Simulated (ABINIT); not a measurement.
# Lattice vibrations of Ca along high-symmetry lines

Calcium (Ca), cubic, space group Fm3̄m (No. 225), a = 5.457 Å. The phonons were computed with PBEsol in ABINIT by density-functional perturbation theory on 4 × 4 × 4 wavevectors, at the computed lattice constants. The density of states beside it is slightly smoothed.

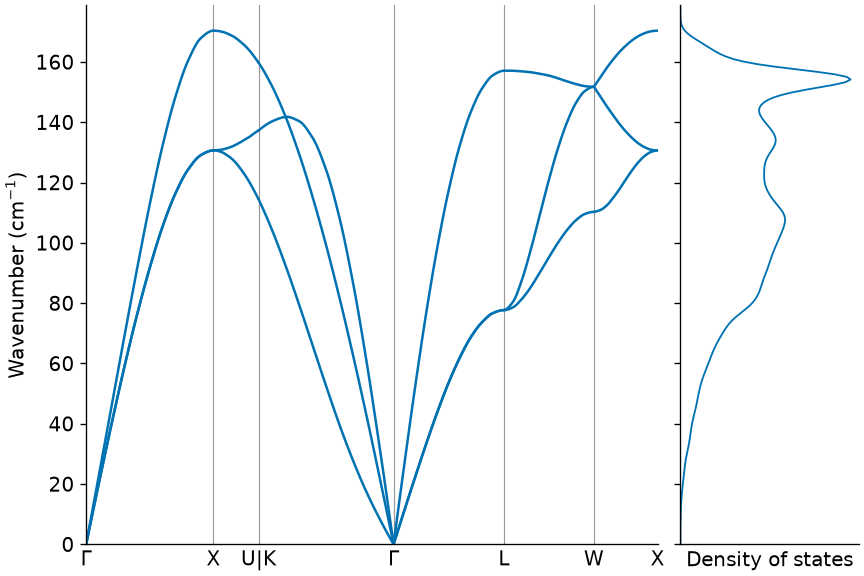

## Questions

1. How many atoms does the primitive cell hold, judging by the number of branches?
2. Which of the acoustic branches coincide along a line from Γ?
3. What do the slopes of the acoustic branches at Γ tell?
4. What is the highest frequency on the path, in cm⁻¹ and in meV?

## Answers

1. One: there are 3 branches, three for each atom.
2. Along Γ–X, for example, the two lowest branches coincide: they are the transverse acoustic pair, which reaches 131 cm⁻¹ at X.
3. The slopes of the acoustic branches next to Γ give speeds of sound towards X of 3.3 km/s for the two transverse waves and 3.7 km/s for the longitudinal one.
4. 170 cm⁻¹, which is 21.1 meV.

Wall times in the study that this comes from, which may hold more runs than are used here (ABINIT, PBEsol, Ca, 1 atom, k-mesh 8×8×8, cutoff 28 Ha), on shared hosts:

| run | q-mesh | hardware | wall time |
| --- | --- | --- | --- |
| single point | – | 4 MPI ranks of Arm Neoverse V1 | 7.6 s |
| phonons by linear response | 4×4×4 | 4 MPI ranks of Arm Neoverse V1 | 17 min |
| phonon dispersion | 4×4×4 | 1 thread of Arm Neoverse V1 | 0.53 s |

Each time is that of one step. Some steps read the files of earlier runs, which need not all be listed here.
